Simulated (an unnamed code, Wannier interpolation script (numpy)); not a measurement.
# CuPd: Hall response at cheaper and tighter settings, part 2 of 2

Aim: repeat the whole chain for CuPd with tighter settings, and see what each step buys.

unnamed code; PBE, plane waves, spinors with spin–orbit coupling; Wannier interpolation.

So far, spin Hall conductivity: step 4 (Berry-phase sums) 872; step 7 (sums over the zone) 794.

## (8) The state with spin–orbit coupling, the unnamed code

Level of this step: PBE plane-wave DFT on spinors with spin-orbit coupling, PAW potentials (unnamed code).

The chain is run anew with the self-consistent mesh, the Wannier mesh and the top of the frozen window raised together, so their effects aren't told apart.

The input, input.yaml:

```yaml
crystal:
  lattice:
    - [1.3545766024, 0.7820651661, 4.2189548006]
    - [-1.3545766024, 0.7820651661, 4.2189548006]
    - [0.0, -1.5641303321, 4.2189548006]
  atoms:
    - { symbol: Cu, position: [0.0, 0.0, 0.0] }
    - { symbol: Pd, position: [0.5, 0.5, 0.5] }
kpoints:
  mp_grid: { grid: [11, 11, 11] }
  band_path:
    path:
      - [0.0, 0.0, 0.0]
      - [0.5, 0.5, 0.5]
      - [0.8104254543, 0.1895745457, 0.5]
      - [0.5, -0.1895745457, 0.1895745457]
      - [0.5, 0.0, 0.0]
      - [0.0, 0.0, 0.0]
    npoints: 15
scf:
  occupations: { method: fermi_dirac, width: 0.05 }
  n_extra_bands: 17
  max_iter: 120
hamiltonian:
  xc: pbe
magnetization:
  noncollinear: true
  spin_orbit: true
output:
  write_bands: true
  eigenvalues: true
checkpoint:
  write: ck
```

Launch:

```bash
> dft run input.yaml --threads 4 --pin off --max-ram 9216MiB --backend cpu --events-out ev --progress --plain --runs-dir out
```

Numbers of over 12 decimals in the logs are rounded to 6 here.

Log:

```text
[...]
Crystal: 2 atoms, lattice volume = 26.817 Å³
Basis set: ecut = 420 eV, 537 PW (Γ), FFT grids on a1−a3, a2−a3, a3
Bands: 54, of which v1, the nominal top of the filled ones, is band 37 counted from 1 (36 counted from 0)
Symmetry: 12 space group operations + 12 with time reversal
[...]
k-points: 146 of 1331
[...]
k-point 0: bands = [... 33 lower, 16.6654, 17.6290, 17.6290, 17.7922, 17.7922, 18.7771, 18.7771, 24.6491, ... 13 higher]
  k-point 1: bands = [... 33 lower, 16.6802, 16.9068, 16.9068, 17.6520, 17.6520, 19.8155, 19.8155, 24.7532, ... 13 higher]
  k-point 2: bands = [... 33 lower, 16.4765, 16.8151, 16.8151, 17.4815, 17.4815, 21.2749, 21.2749, 25.1791, ... 13 higher]
  k-point 145: bands = [... 33 lower, 16.3784, 16.5458, 16.5458, 17.1190, 17.1190, 17.3859, 17.3859, 31.8839, ... 13 higher]
[key lines of the parts left out:]
SCF converged after 11 iterations
Magnetization: |M| = 0.0000 μB,  M = (+0.0000, +0.0000, +0.0000) μB
Free energy (F): -13600.635940 eV
Fermi energy:    18.120105 eV
```

It took 8.7 s on 4 threads of Intel Xeon Platinum 8488C (Sapphire Rapids), shared host; peak memory 0.72 GiB.

This step gave:

* Fermi energy: 18.12 eV

The run, held to time reversal, converged; its Fermi energy lies at 18.12 eV on this program's zero.

Against the run before, the free energy moves by 5.4 meV an atom.

## (9) The Wannier set

The Wannier step is made anew for this run.

Trial orbitals: Cu 4s, Cu 4p, Cu 3d, Pd 5s, Pd 5p and Pd 4d (36 spinor functions). The windows are counted from the Fermi energy of the run before: outer to 44.1 eV above it, frozen to 4.0 eV.

input.yaml, the sections that differ from step 8:

```yaml
kpoints:
  mp_grid: { grid: [11, 11, 11] }
checkpoint:
  read: ck
output:
  wannier:
    kmesh: [7, 7, 7]
    projections:
      - { species: Cu, l: s, shell: 4 }
      - { species: Cu, l: p, shell: 4 }
      - { species: Cu, l: d, shell: 3 }
      - { species: Pd, l: s, shell: 5 }
      - { species: Pd, l: p, shell: 5 }
      - { species: Pd, l: d, shell: 4 }
    seedname: w
    disentanglement: { window: [9.96, 62.2], frozen_window: [9.96, 22.12] }
# crystal, scf, hamiltonian, magnetization: as in step 8
```

Log:

```text
[...]
Crystal: 2 atoms, lattice volume = 26.817 Å³
Basis set: ecut = 420 eV, 537 PW (Γ), FFT grids on a1−a3, a2−a3, a3
Bands: 54, of which v1, the nominal top of the filled ones, is band 37 counted from 1 (36 counted from 0)
Symmetry: 12 space group operations + 12 with time reversal
[...]
k-points: 146 of 1331
[...]
k-point 0: bands = [... 33 lower, 16.6654, 17.6290, 17.6290, 17.7922, 17.7922, 18.7771, 18.7771, 24.6491, ... 13 higher]
  k-point 1: bands = [... 33 lower, 16.6802, 16.9068, 16.9068, 17.6520, 17.6520, 19.8155, 19.8155, 24.7532, ... 13 higher]
  k-point 2: bands = [... 33 lower, 16.4765, 16.8151, 16.8151, 17.4815, 17.4815, 21.2749, 21.2749, 25.1791, ... 13 higher]
  k-point 145: bands = [... 33 lower, 16.3784, 16.5458, 16.5458, 17.1190, 17.1190, 17.3859, 17.3859, 31.8839, ... 13 higher]
[key lines of the parts left out:]
SCF converged after 3 iterations
Magnetization: |M| = 0.0000 μB,  M = (+0.0000, +0.0000, +0.0000) μB
Free energy (F): -13600.635940 eV
Fermi energy:    18.120110 eV
```

The job ended after 39 s (4 threads; peak memory 2.1 GiB).

The run wrote the overlaps, projections and energies for the next step.

## (10) Berry-phase sums

The script again builds its own model from the overlaps and sums it.

The input, berry.in:

```
seed = w
model = projections
fermi_energy = 18.12010
temperature = 300
threads = 4
electrons = 21
meshes = 14 14 14  35 35 35  56 56 56
reduce_mesh = true
outer_window = 9.96 60.38
frozen_window = 9.96 22.12
subspace_iterations = 15
spread_steps = 150
start = atomic
l_leaves_out = 2 5  # p shells of the metals
broadening = 0.1
bands_file = bands.tsv
path = 0 0 0  0.5 0.5 0.5  0.81042545 0.18957455 0.5  0.5 -0.18957455 0.18957455  0.5 0 -0  0 0 0
check_window = 1.5
```

Launch:

```bash
> python berry.py berry.in
```

Log:

```text
Wannier interpolation of Berry-phase quantities

 bands 86, functions 36, k-points 343 (7 7 7), neighbours 8
 states in the outer window: 60 to 68; frozen: 22 to 24
 subspace: Omega_I = 23.6876 A^2 after 15 iterations; least singular value of the projections 4.43e-02; spread descent 51 steps; share on the trial orbitals 0.9929
 total spread 38.4020 A^2
   n      centre (A)                     spread (A^2)
   1    0.0000    0.0000    0.0000     1.3565
   2    0.0000    0.0000    0.0000     1.3565
   3    0.0000    0.0000    0.0000     1.6743
   4    0.0000    0.0000    0.0000     1.6743
   5    0.0000    0.0000    0.0000     1.5988
   6    0.0000    0.0000    0.0000     1.5988
[...]
sums are averaged over 24 operations of the point group (12 with time reversal)
 Fermi level of the model for 21 electrons at 300 K: 18.1630 eV (+43 meV from the typed one)

 bands on the path within 1.5 eV of the Fermi level: miss against the run's own, r.m.s. 2.8 meV, largest 20 meV (752 levels)
 model ready after 57 s

 anomalous Hall conductivity at the Fermi level (S/cm)
   mesh            T = 0: yz          zx          xy    |  T: yz          zx          xy       seconds   points summed
   14   14   14          0.0         0.0         0.0  |         0.0         0.0         0.0       2.6      2744
   35   35   35          0.0         0.0         0.0  |         0.0         0.0         0.0       6.3      6517
   56   56   56          0.0         0.0         0.0  |         0.0         0.0         0.0      19.4     22295
 mesh 14 14 14: spin Hall z:xy x:yz y:zx     624.0     522.4     505.6; orbital      68.5      66.3     278.1; Nernst   0.000   0.000   0.000
 mesh 35 35 35: spin Hall z:xy x:yz y:zx     885.5     539.0     522.9; orbital      22.9    -101.0     284.0; Nernst   0.000   0.000   0.000
 mesh 56 56 56: spin Hall z:xy x:yz y:zx     786.9     495.8     479.9; orbital      52.0     -85.2     281.6; Nernst   0.000   0.000   0.000
 largest part removed by the averaging on the shifted mesh 14 14 14 (noise of model and mesh): ahc 0, shc 37, ohc 188

 at the Fermi level, T = 300 K: states below 21.008, density of states 1.002 /eV a cell
[...]
plasma energies xx yy zz (eV):    6.873    6.873    5.772
[...]
spin Hall conductivity ((hbar/e) S/cm); rows current, columns field
   x       -18.0        0.0        0.0
             0.0       18.0      495.8
             0.0     -479.9        0.0
   y         0.0       18.0     -495.8
            18.0        0.0        0.0
           479.9        0.0        0.0
   z         0.0      786.9        0.0
          -786.9        0.0        0.0
             0.0        0.0        0.0
 orbital (atom-centred) Hall conductivity ((hbar/e) S/cm); rows current, columns field
   x         2.7        0.0        0.0
             0.0       -2.7      -85.2
             0.0     -281.6        0.0
   y         0.0       -2.7       85.2
            -2.7        0.0        0.0
           281.6        0.0        0.0
   z         0.0       52.0        0.0
           -52.0        0.0        0.0
             0.0        0.0        0.0
[...]
done after 85 s
```

Wall time 85 s (4 threads); peak memory 1.5 GiB.

Counting electrons on the dense mesh moves the Fermi energy by +43 meV from the typed one; the mesh and smearing of the self-consistent run and the miss of the model all enter. All sums of the script use the moved value.

The model follows the run's bands within 1.5 eV of the Fermi energy to 2.8 meV r.m.s. and 20 meV at worst, inside the 50 and 400 meV that were set as limits.

On the meshes from coarse to fine the spin Hall component z:xy at 300 K reads 624, 886 and 787 (hbar/e) S/cm. The last step changes it by about 13 %, so the sum is not converged.

## (11) Side by side

| run | spin Hall conductivity ((hbar/e) S/cm) | miss along the path near the Fermi energy, r.m.s. (eV) | core-minutes |
| --- | --- | --- | --- |
| 420 eV, SCF 7×7×7, Wannier 5×5×5 | 872 | 0.0155 | 5.3 |
| 420 eV, SCF 9×9×9, Wannier 6×6×6 | 794 | 0.00428 | 6.7 |
| 420 eV, SCF 11×11×11, Wannier 7×7×7 | 787 | 0.00275 | 8.9 |

The runs together, line z:xy. The spin Hall conductivity, z:xy by shift of the Fermi energy, zero at the neutral filling; values in (hbar/e) S/cm:

| shift of the Fermi energy (eV) | 420 eV, SCF 7×7×7, Wannier 5×5×5 | 420 eV, SCF 9×9×9, Wannier 6×6×6 | 420 eV, SCF 11×11×11, Wannier 7×7×7 |
| --- | --- | --- | --- |
| -1.4 | 673 | 633 | 636 |
| -1.2 | 838 | 960 | 910 |
| -1.0 | 393 | 562 | 455 |
| -0.8 | 797 | 734 | 838 |
| -0.6 | 1323 | 1355 | 1383 |
| -0.4 | 997 | 1074 | 1016 |
| -0.2 | 1002 | 888 | 860 |
| 0.0 | 872 | 794 | 787 |
| 0.2 | 563 | 553 | 543 |
| 0.4 | 324 | 317 | 317 |
| 0.6 | 233 | 228 | 227 |
| 0.8 | 180 | 176 | 176 |
| 1.0 | 145 | 141 | 141 |
| 1.2 | 121 | 116 | 115 |
| 1.4 | 102 | 98.3 | 97.7 |

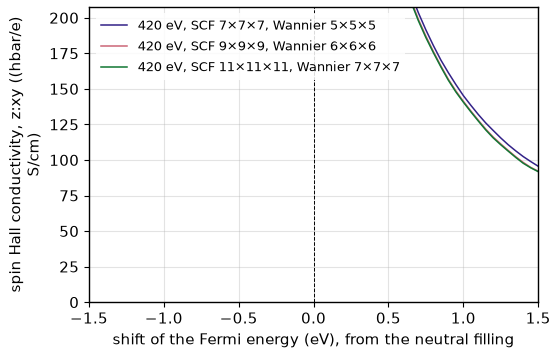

Spin Hall conductivity, z:xy against shift of the Fermi energy.

## (12) Results

* spin Hall conductivity z:xy, 420 eV, SCF 7×7×7, Wannier 5×5×5: 872 (hbar/e) S/cm, in doubt
* spin Hall conductivity z:xy, 420 eV, SCF 9×9×9, Wannier 6×6×6: 794 (hbar/e) S/cm
* spin Hall conductivity z:xy, 420 eV, SCF 11×11×11, Wannier 7×7×7: 787 (hbar/e) S/cm, in doubt

What this shows: From the first to the last of the runs compared the spin Hall conductivity goes from 872 to 787 (hbar/e) S/cm, at 1.7 times the cost; the last two runs differ by about 7, less than the last mesh step of their own sums (99), so at the Fermi energy no effect of these settings is shown. In doubt for 420 eV, SCF 7×7×7, Wannier 5×5×5: the spin Hall value (not converged in the mesh). In doubt for 420 eV, SCF 11×11×11, Wannier 7×7×7: the spin Hall value (not converged in the mesh). The key l_leaves_out is set in some of the runs alone, so the orbital Hall values in their logs rest on different operators. Only the intrinsic part is computed; wherever there are carriers, scattering adds side-jump and skew parts of either sign. The cell comes from a database of computed structures and need not be a phase that has been made.

[Logs and program files are shortened in this print: banners, set-up blocks, solver, clock and traceback lines can be left out without a mark of their own.]

[Logs are printed without paths, hosts, clocks, repeated set-up lines and the standing remarks that a program may print on its own settings, such as how far it seeks lower states.]

[Hosts, paths, dates, database ids (printed as entryN), source tags and the programs' standing remarks are cut or masked in the printed files.]

[Where a cell is said to come from a database of computed structures, the database is the Materials Project.]

[Lattice constants of own cells that a recipe calls measured were typed without a cited source.]
